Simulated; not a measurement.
**WSiH₂ (septet): SPW92, PBE, r2SCAN, PBE0, B3LYP over vertical spin and charge gaps and displaced geometries, def2-SVP**

Aim: run WSiH₂ (septet) with these functionals over vertical spin and charge gaps and displaced geometries, and hold them against the top wave-function level at the same points.

Method: def2-SVP, all electrons in the functionals; program: unnamed code, Gaussian basis.

The runs, in order: SPW92, PBE, r2SCAN, PBE0, B3LYP, at charge 0, septet; charge 0, quintet; charge 0, nonet; charge 1, sextet; charge 1, octet; displaced geometry v1; displaced geometry v2 (not every functional at every point).

17 further runs of the same task are left out: 6 that didn't finish, 11 set aside as unsound or not needed.

## Step 1: The geometry

The geometry is a PBE0/def2-TZVP stationary point (not a proven minimum). No spin-orbit coupling is included. Elements past krypton take def2 core potentials.

4 atoms, charge 0, spin multiplicity 7.

Atoms are counted from 1 here; the program's logs count them from 0.

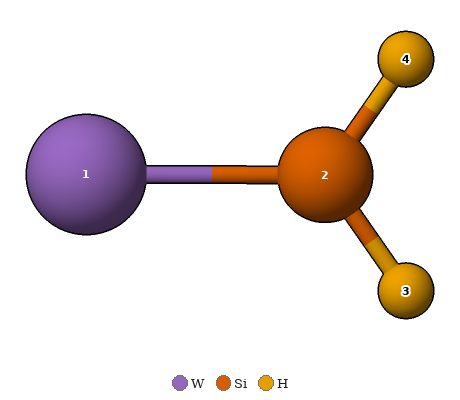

The geometry (tungsten purple, silicon orange, hydrogen amber); atoms are numbered from 1 in the order of the file.

No dispersion term is added. B3LYP takes the VWN-RPA correlation.

The geometry shown and the zero of energy belong to the point charge 0, septet. The yardstick, UCCSD(T), and other wave-function levels (R restricted, U unrestricted, valence and pair active spaces) come from earlier runs.

## Step 2: SPW92, charge 0, septet

in.yaml reads:

```yaml
crystal:
  periodic: [false, false, false]
  atoms:
    - {symbol: W, position_ang: [0.000000, 0.000000, 0.361868]}
    - {symbol: Si, position_ang: [0.000000, 0.000000, -2.153135]}
    - {symbol: H, position_ang: [0.000000, -1.223003, -3.003086]}
    - {symbol: H, position_ang: [0.000000, 1.223003, -3.003086]}
basis:
  gaussian: {orbitals: def2-SVP}
magnetization: {spin_polarized: true, initial_magnetization: 6}
hamiltonian: {xc: {name: SPW92}}
```

Started as:

```bash
$ dft run in.yaml --threads 1 --pin off --events-out ev --progress --plain --max-ram 2393MiB
```

Standard output, cut to the lines that bear on the results:

```text
Functional definition: SPW92
  name "SPW92"
  cite "Dirac, Proc. Camb. Phil. Soc. 26, 376 (1930) doi:10.1017/S0305004100016108"
  cite "Slater, Phys. Rev. 81, 385 (1951) doi:10.1103/PhysRev.81.385"
  cite "Perdew & Wang, Phys. Rev. B 45, 13244 (1992) doi:10.1103/PhysRevB.45.13244"
[...]
619 factors; their error is unknown
[...]
mean field -9692.07181443 eV, -356.1770696581 hartree, gradient 7.6e-6 eV, S^2 12.011014; 4 other end points of the search recorded, 0 dependent functions left out
reference -9692.07184739 eV, -356.1770708694 hartree; 18, 12 occupied and 42, 48 virtual orbitals, 619 factors
Total energy: -9692.07184739 eV, -356.1770708694 hartree
```

Wall time 2 s (1 thread of Arm Neoverse V2, shared host).

From the report: ⟨S²⟩ of the determinant 12.011 (pure septet: 12.00).

## Step 3: SPW92, charge 1, sextet

Edit in.yaml of step 2 so:

```diff
@@ -9,3 +9,4 @@
   gaussian: {orbitals: def2-SVP}
-magnetization: {spin_polarized: true, initial_magnetization: 6}
+total_charge: 1
+magnetization: {spin_polarized: true, initial_magnetization: 5}
 hamiltonian: {xc: {name: SPW92}}
```

Same command.

Standard output, cut to the lines that bear on the results:

```text
Functional definition: SPW92
  name "SPW92"
  cite "Dirac, Proc. Camb. Phil. Soc. 26, 376 (1930) doi:10.1017/S0305004100016108"
  cite "Slater, Phys. Rev. 81, 385 (1951) doi:10.1103/PhysRev.81.385"
  cite "Perdew & Wang, Phys. Rev. B 45, 13244 (1992) doi:10.1103/PhysRevB.45.13244"
[...]
619 factors; their error is unknown
[...]
mean field -9685.64529187 eV, -355.9408993099 hartree, gradient 9.0e-5 eV, S^2 8.761428; 12 other end points of the search recorded, 0 dependent functions left out
reference -9685.64532774 eV, -355.9409006281 hartree; 17, 12 occupied and 43, 48 virtual orbitals, 619 factors
Total energy: -9685.64532774 eV, -355.9409006281 hartree
```

Wall time 6 s (1 thread of Arm Neoverse V2, shared host).

From the report: ⟨S²⟩ of the determinant 8.761 (pure sextet: 8.75).

From charge 0, septet: +620.1 kJ/mol.

## Step 4: SPW92, displaced geometry v1

in.yaml reads:

```yaml
crystal:
  periodic: [false, false, false]
  atoms:
    - {symbol: W, position_ang: [0.000149, 0.002008, 0.363698]}
    - {symbol: Si, position_ang: [-0.000684, -0.014134, -2.162458]}
    - {symbol: H, position_ang: [0.047280, -1.177827, -3.055022]}
    - {symbol: H, position_ang: [-0.055497, 1.205365, -3.025220]}
basis:
  gaussian: {orbitals: def2-SVP}
magnetization: {spin_polarized: true, initial_magnetization: 6}
hamiltonian: {xc: {name: SPW92}}
```

Same command.

Standard output, cut to the lines that bear on the results:

```text
Functional definition: SPW92
  name "SPW92"
  cite "Dirac, Proc. Camb. Phil. Soc. 26, 376 (1930) doi:10.1017/S0305004100016108"
  cite "Slater, Phys. Rev. 81, 385 (1951) doi:10.1103/PhysRev.81.385"
  cite "Perdew & Wang, Phys. Rev. B 45, 13244 (1992) doi:10.1103/PhysRevB.45.13244"
[...]
619 factors; their error is unknown
[...]
mean field -9692.04690137 eV, -356.1761541200 hartree, gradient 1.2e-5 eV, S^2 12.011135; 3 other end points of the search recorded, 0 dependent functions left out
reference -9692.04693438 eV, -356.1761553329 hartree; 18, 12 occupied and 42, 48 virtual orbitals, 619 factors
Total energy: -9692.04693438 eV, -356.1761553329 hartree
```

It took 1.5 s on 1 thread of Arm Neoverse V2, shared host.

From the report: ⟨S²⟩ of the determinant 12.011 (pure septet: 12.00).

From charge 0, septet: +2.4 kJ/mol.

## Step 5: PBE, charge 0, septet

in.yaml reads:

```yaml
crystal:
  periodic: [false, false, false]
  atoms:
    - {symbol: W, position_ang: [0.000000, 0.000000, 0.361868]}
    - {symbol: Si, position_ang: [0.000000, 0.000000, -2.153135]}
    - {symbol: H, position_ang: [0.000000, -1.223003, -3.003086]}
    - {symbol: H, position_ang: [0.000000, 1.223003, -3.003086]}
basis:
  gaussian: {orbitals: def2-SVP}
magnetization: {spin_polarized: true, initial_magnetization: 6}
hamiltonian: {xc: {name: PBE}}
output: {orbitals: {seedname: orbitals}}
```

Same command.

Standard output, cut to the lines that bear on the results:

```text
Functional definition: PBE
  name "PBE"
  cite "Perdew, Burke & Ernzerhof, Phys. Rev. Lett. 77, 3865 (1996) doi:10.1103/PhysRevLett.77.3865"
  parent pbe
[...]
619 factors; their error is unknown
[...]
mean field -9724.90508168 eV, -357.3836699744 hartree, gradient 6.6e-6 eV, S^2 12.014401; 4 other end points of the search recorded, 0 dependent functions left out
reference -9724.90512181 eV, -357.3836714491 hartree; 18, 12 occupied and 42, 48 virtual orbitals, 619 factors
Total energy: -9724.90512181 eV, -357.3836714491 hartree
```

It took 4.4 s on 1 thread of Arm Neoverse V2, shared host.

From the report: ⟨S²⟩ of the determinant 12.014 (pure septet: 12.00).

## Step 6: PBE, charge 0, quintet

Edit in.yaml of step 5 so:

```diff
@@ -9,3 +9,3 @@
   gaussian: {orbitals: def2-SVP}
-magnetization: {spin_polarized: true, initial_magnetization: 6}
+magnetization: {spin_polarized: true, initial_magnetization: 4}
 hamiltonian: {xc: {name: PBE}}
```

The command is unchanged.

Standard output, cut to the lines that bear on the results:

```text
Functional definition: PBE
  name "PBE"
  cite "Perdew, Burke & Ernzerhof, Phys. Rev. Lett. 77, 3865 (1996) doi:10.1103/PhysRevLett.77.3865"
  parent pbe
[...]
619 factors; their error is unknown
[...]
mean field -9725.68691658 eV, -357.4124018771 hartree, gradient 3.0e-5 eV, S^2 6.441865; 10 other end points of the search recorded, 0 dependent functions left out
reference -9725.68695322 eV, -357.4124032234 hartree; 17, 13 occupied and 43, 47 virtual orbitals, 619 factors
Total energy: -9725.68695322 eV, -357.4124032234 hartree
```

It took 15 s on 1 thread of Arm Neoverse V2, shared host.

From the report: ⟨S²⟩ of the determinant 6.442 (pure quintet: 6.00).

From charge 0, septet: -75.4 kJ/mol.

## Step 7: PBE, charge 0, nonet

Edit in.yaml of step 6 so:

```diff
@@ -9,3 +9,3 @@
   gaussian: {orbitals: def2-SVP}
-magnetization: {spin_polarized: true, initial_magnetization: 4}
+magnetization: {spin_polarized: true, initial_magnetization: 8}
 hamiltonian: {xc: {name: PBE}}
```

The command is unchanged.

Standard output, cut to the lines that bear on the results:

```text
Functional definition: PBE
  name "PBE"
  cite "Perdew, Burke & Ernzerhof, Phys. Rev. Lett. 77, 3865 (1996) doi:10.1103/PhysRevLett.77.3865"
  parent pbe
[...]
619 factors; their error is unknown
[...]
mean field -9721.34778268 eV, -357.2529416471 hartree, gradient 1.9e-5 eV, S^2 20.002343; 0 other end points of the search recorded, 0 dependent functions left out
reference -9721.34782138 eV, -357.2529430694 hartree; 19, 11 occupied and 41, 49 virtual orbitals, 619 factors
Total energy: -9721.34782138 eV, -357.2529430694 hartree
```

It took 1.9 s on 1 thread of Arm Neoverse V2, shared host.

From the report: ⟨S²⟩ of the determinant 20.002 (pure nonet: 20.00).

From charge 0, septet: +343.2 kJ/mol.

## Step 8: PBE, charge 1, sextet

Edit in.yaml of step 7 so:

```diff
@@ -9,3 +9,4 @@
   gaussian: {orbitals: def2-SVP}
-magnetization: {spin_polarized: true, initial_magnetization: 8}
+total_charge: 1
+magnetization: {spin_polarized: true, initial_magnetization: 5}
 hamiltonian: {xc: {name: PBE}}
```

Same command.

Standard output, cut to the lines that bear on the results:

```text
Functional definition: PBE
  name "PBE"
  cite "Perdew, Burke & Ernzerhof, Phys. Rev. Lett. 77, 3865 (1996) doi:10.1103/PhysRevLett.77.3865"
  parent pbe
[...]
619 factors; their error is unknown
[...]
mean field -9718.56943638 eV, -357.1508393041 hartree, gradient 2.0e-5 eV, S^2 8.763799; 12 other end points of the search recorded, 0 dependent functions left out
reference -9718.56948002 eV, -357.1508409079 hartree; 17, 12 occupied and 43, 48 virtual orbitals, 619 factors
Total energy: -9718.56948002 eV, -357.1508409079 hartree
```

Wall time 13 s (1 thread of Arm Neoverse V2, shared host).

From the report: ⟨S²⟩ of the determinant 8.764 (pure sextet: 8.75).

From charge 0, septet: +611.3 kJ/mol.

## Step 9: PBE, charge 1, octet

Edit in.yaml of step 8 so:

```diff
@@ -10,3 +10,3 @@
 total_charge: 1
-magnetization: {spin_polarized: true, initial_magnetization: 5}
+magnetization: {spin_polarized: true, initial_magnetization: 7}
 hamiltonian: {xc: {name: PBE}}
```

Same command.

Standard output, cut to the lines that bear on the results:

```text
Functional definition: PBE
  name "PBE"
  cite "Perdew, Burke & Ernzerhof, Phys. Rev. Lett. 77, 3865 (1996) doi:10.1103/PhysRevLett.77.3865"
  parent pbe
[...]
619 factors; their error is unknown
[...]
mean field -9715.19207153 eV, -357.0267234348 hartree, gradient 2.4e-5 eV, S^2 15.752612; 11 other end points of the search recorded, 0 dependent functions left out
reference -9715.19211674 eV, -357.0267250966 hartree; 18, 11 occupied and 42, 49 virtual orbitals, 619 factors
Total energy: -9715.19211674 eV, -357.0267250966 hartree
```

Wall time 9 s (1 thread of Arm Neoverse V2, shared host).

From the report: ⟨S²⟩ of the determinant 15.753 (pure octet: 15.75).

From charge 0, septet: +937.2 kJ/mol.

## Step 10: PBE, displaced geometry v1

in.yaml reads:

```yaml
crystal:
  periodic: [false, false, false]
  atoms:
    - {symbol: W, position_ang: [0.000149, 0.002008, 0.363698]}
    - {symbol: Si, position_ang: [-0.000684, -0.014134, -2.162458]}
    - {symbol: H, position_ang: [0.047280, -1.177827, -3.055022]}
    - {symbol: H, position_ang: [-0.055497, 1.205365, -3.025220]}
basis:
  gaussian: {orbitals: def2-SVP}
magnetization: {spin_polarized: true, initial_magnetization: 6}
hamiltonian: {xc: {name: PBE}}
output: {orbitals: {seedname: orbitals}}
```

Same command.

Standard output, cut to the lines that bear on the results:

```text
Functional definition: PBE
  name "PBE"
  cite "Perdew, Burke & Ernzerhof, Phys. Rev. Lett. 77, 3865 (1996) doi:10.1103/PhysRevLett.77.3865"
  parent pbe
[...]
619 factors; their error is unknown
[...]
mean field -9724.88643970 eV, -357.3829848940 hartree, gradient 1.4e-5 eV, S^2 12.014486; 3 other end points of the search recorded, 0 dependent functions left out
reference -9724.88647989 eV, -357.3829863713 hartree; 18, 12 occupied and 42, 48 virtual orbitals, 619 factors
Total energy: -9724.88647989 eV, -357.3829863713 hartree
```

Wall time 2.7 s (1 thread of Arm Neoverse V2, shared host).

From the report: ⟨S²⟩ of the determinant 12.014 (pure septet: 12.00).

From charge 0, septet: +1.8 kJ/mol.

## Step 11: PBE, displaced geometry v2

in.yaml reads:

```yaml
crystal:
  periodic: [false, false, false]
  atoms:
    - {symbol: W, position_ang: [0.022084, -0.000612, 0.360228]}
    - {symbol: Si, position_ang: [-0.142790, 0.007761, -2.143182]}
    - {symbol: H, position_ang: [-0.066170, -1.247665, -3.001313]}
    - {symbol: H, position_ang: [0.016939, 1.143071, -2.983099]}
basis:
  gaussian: {orbitals: def2-SVP}
magnetization: {spin_polarized: true, initial_magnetization: 6}
hamiltonian: {xc: {name: PBE}}
output: {orbitals: {seedname: orbitals}}
```

The command is unchanged.

Standard output, cut to the lines that bear on the results:

```text
Functional definition: PBE
  name "PBE"
  cite "Perdew, Burke & Ernzerhof, Phys. Rev. Lett. 77, 3865 (1996) doi:10.1103/PhysRevLett.77.3865"
  parent pbe
[...]
619 factors; their error is unknown
[...]
mean field -9724.87581057 eV, -357.3825942808 hartree, gradient 1.5e-5 eV, S^2 12.013952; 3 other end points of the search recorded, 0 dependent functions left out
reference -9724.87585099 eV, -357.3825957664 hartree; 18, 12 occupied and 42, 48 virtual orbitals, 619 factors
Total energy: -9724.87585099 eV, -357.3825957664 hartree
```

Wall time 2.9 s (1 thread of Arm Neoverse V2, shared host).

From the report: ⟨S²⟩ of the determinant 12.014 (pure septet: 12.00).

From charge 0, septet: +2.8 kJ/mol.

## Step 12: r2SCAN, charge 0, septet

in.yaml reads:

```yaml
crystal:
  periodic: [false, false, false]
  atoms:
    - {symbol: W, position_ang: [0.000000, 0.000000, 0.361868]}
    - {symbol: Si, position_ang: [0.000000, 0.000000, -2.153135]}
    - {symbol: H, position_ang: [0.000000, -1.223003, -3.003086]}
    - {symbol: H, position_ang: [0.000000, 1.223003, -3.003086]}
basis:
  gaussian: {orbitals: def2-SVP}
magnetization: {spin_polarized: true, initial_magnetization: 6}
hamiltonian: {xc: {name: r2SCAN}}
output: {forces: true}
```

Same command.

Standard output:

```text
Functional definition: r2SCAN
  name "r2SCAN"
  cite "Furness, Kaplan, Ning, Perdew & Sun, J. Phys. Chem. Lett. 11, 8208 (2020) doi:10.1021/acs.jpclett.0c02405"
  cite "Furness, Kaplan, Ning, Perdew & Sun, J. Phys. Chem. Lett. 11, 9248 (2020) doi:10.1021/acs.jpclett.0c03077"
  parent r2scan
  parameter k0 = 0.174
  parameter k1 = 0.065
  parameter a1 = 4.9479
  exchange = r2scan_x(k0 = k0, k1 = k1, a1 = a1)
  correlation = r2scan_c
619 factors; their error is unknown
mean field evaluation 1: about -9727.1772 eV, gradient 1.4e1 eV
mean field evaluation 2: about -9727.1804 eV, gradient 1.6e1 eV
mean field evaluation 4: about -9728.6709 eV, gradient 1.2e0 eV
mean field evaluation 8: about -9728.6847 eV, gradient 2.8e-2 eV
mean field evaluation 16: about -9728.6355 eV, gradient 4.3e-5 eV
mean field evaluation 32: about -9728.0844 eV, gradient 6.2e-1 eV
mean field -9728.63553311 eV, -357.5207615356 hartree, gradient 2.0e-5 eV, S^2 12.026341; 4 other end points of the search recorded, 0 dependent functions left out
the calculation of the forces begins
reference -9728.63555095 eV, -357.5207621913 hartree; 18, 12 occupied and 42, 48 virtual orbitals, 619 factors
Total energy: -9728.63555095 eV, -357.5207621913 hartree
Atom 0 at     0.000000     0.000000     0.361868 Å, force    -0.000000    -0.000000     0.217649 eV/Å
Atom 1 at     0.000000     0.000000    -2.153135 Å, force    -0.000000    -0.000000    -0.095991 eV/Å
Atom 2 at     0.000000    -1.223003    -3.003086 Å, force     0.000000    -0.133886    -0.060829 eV/Å
Atom 3 at     0.000000     1.223003    -3.003086 Å, force     0.000000     0.133886    -0.060829 eV/Å
Dipole moment:    -0.000000     0.000000     0.573957 e Å
```

It took 13 s on 1 thread of Arm Neoverse V2, shared host.

From the report: ⟨S²⟩ of the determinant 12.026 (pure septet: 12.00).

## Step 13: r2SCAN, charge 0, quintet

Edit in.yaml of step 12 so:

```diff
@@ -9,4 +9,3 @@
   gaussian: {orbitals: def2-SVP}
-magnetization: {spin_polarized: true, initial_magnetization: 6}
+magnetization: {spin_polarized: true, initial_magnetization: 4}
 hamiltonian: {xc: {name: r2SCAN}}
-output: {forces: true}
```

Same command.

Standard output, cut to the lines that bear on the results:

```text
Functional definition: r2SCAN
  name "r2SCAN"
  cite "Furness, Kaplan, Ning, Perdew & Sun, J. Phys. Chem. Lett. 11, 8208 (2020) doi:10.1021/acs.jpclett.0c02405"
  cite "Furness, Kaplan, Ning, Perdew & Sun, J. Phys. Chem. Lett. 11, 9248 (2020) doi:10.1021/acs.jpclett.0c03077"
  parent r2scan
[...]
619 factors; their error is unknown
[...]
mean field -9729.31710007 eV, -357.5458086594 hartree, gradient 5.7e-5 eV, S^2 6.673898; 6 other end points of the search recorded, 0 dependent functions left out
reference -9729.31711961 eV, -357.5458093775 hartree; 17, 13 occupied and 43, 47 virtual orbitals, 619 factors
Total energy: -9729.31711961 eV, -357.5458093775 hartree
```

It took 20 s on 1 thread of Arm Neoverse V2, shared host.

From the report: ⟨S²⟩ of the determinant 6.674 (pure quintet: 6.00). The determinant is far from a pure spin state, so its energy mixes those of several spin states (harmless only where they are near-degenerate, as at dissociation).

From charge 0, septet: -65.8 kJ/mol.

## Step 14: r2SCAN, charge 0, nonet

Edit in.yaml of step 13 so:

```diff
@@ -9,3 +9,3 @@
   gaussian: {orbitals: def2-SVP}
-magnetization: {spin_polarized: true, initial_magnetization: 4}
+magnetization: {spin_polarized: true, initial_magnetization: 8}
 hamiltonian: {xc: {name: r2SCAN}}
```

Same command.

Standard output, cut to the lines that bear on the results:

```text
Functional definition: r2SCAN
  name "r2SCAN"
  cite "Furness, Kaplan, Ning, Perdew & Sun, J. Phys. Chem. Lett. 11, 8208 (2020) doi:10.1021/acs.jpclett.0c02405"
  cite "Furness, Kaplan, Ning, Perdew & Sun, J. Phys. Chem. Lett. 11, 9248 (2020) doi:10.1021/acs.jpclett.0c03077"
  parent r2scan
[...]
619 factors; their error is unknown
[...]
mean field -9725.32367804 eV, -357.3990531068 hartree, gradient 8.9e-6 eV, S^2 20.005273; 0 other end points of the search recorded, 0 dependent functions left out
reference -9725.32369382 eV, -357.3990536868 hartree; 19, 11 occupied and 41, 49 virtual orbitals, 619 factors
Total energy: -9725.32369382 eV, -357.3990536868 hartree
```

It took 4.8 s on 1 thread of Arm Neoverse V2, shared host.

From the report: ⟨S²⟩ of the determinant 20.005 (pure nonet: 20.00).

From charge 0, septet: +319.5 kJ/mol.

## Step 15: r2SCAN, charge 1, sextet

Edit in.yaml of step 14 so:

```diff
@@ -9,3 +9,5 @@
   gaussian: {orbitals: def2-SVP}
-magnetization: {spin_polarized: true, initial_magnetization: 8}
+total_charge: 1
+magnetization: {spin_polarized: true, initial_magnetization: 5}
 hamiltonian: {xc: {name: r2SCAN}}
+output: {forces: true}
```

Launched as before.

Standard output:

```text
Functional definition: r2SCAN
  name "r2SCAN"
  cite "Furness, Kaplan, Ning, Perdew & Sun, J. Phys. Chem. Lett. 11, 8208 (2020) doi:10.1021/acs.jpclett.0c02405"
  cite "Furness, Kaplan, Ning, Perdew & Sun, J. Phys. Chem. Lett. 11, 9248 (2020) doi:10.1021/acs.jpclett.0c03077"
  parent r2scan
  parameter k0 = 0.174
  parameter k1 = 0.065
  parameter a1 = 4.9479
  exchange = r2scan_x(k0 = k0, k1 = k1, a1 = a1)
  correlation = r2scan_c
619 factors; their error is unknown
mean field evaluation 1: about -9719.6873 eV, gradient 1.9e1 eV
mean field evaluation 2: about -9716.9286 eV, gradient 2.7e1 eV
mean field evaluation 4: about -9722.2065 eV, gradient 1.3e0 eV
mean field evaluation 8: about -9722.2235 eV, gradient 6.6e-2 eV
mean field evaluation 16: about -9722.1725 eV, gradient 4.9e-5 eV
mean field evaluation 32: about -9719.9732 eV, gradient 1.8e-1 eV
mean field -9722.17251332 eV, -357.2832499394 hartree, gradient 4.8e-5 eV, S^2 8.774540; 6 other end points of the search recorded, 0 dependent functions left out
the calculation of the forces begins
reference -9722.17253062 eV, -357.2832505752 hartree; 17, 12 occupied and 43, 48 virtual orbitals, 619 factors
Total energy: -9722.17253062 eV, -357.2832505752 hartree
Atom 0 at     0.000000     0.000000     0.361868 Å, force    -0.000000    -0.000000    -0.592542 eV/Å
Atom 1 at     0.000000     0.000000    -2.153135 Å, force     0.000000    -0.000000     0.575797 eV/Å
Atom 2 at     0.000000    -1.223003    -3.003086 Å, force     0.000000    -0.055547     0.008372 eV/Å
Atom 3 at     0.000000     1.223003    -3.003086 Å, force     0.000000     0.055547     0.008372 eV/Å
Dipole moment:     0.000000     0.000000    -0.362455 e Å
```

Run time: 31 s. Hardware: 1 thread of Arm Neoverse V2, shared host.

From the report: ⟨S²⟩ of the determinant 8.775 (pure sextet: 8.75).

From charge 0, septet: +623.6 kJ/mol.

(Continued in part 2 of 3.)
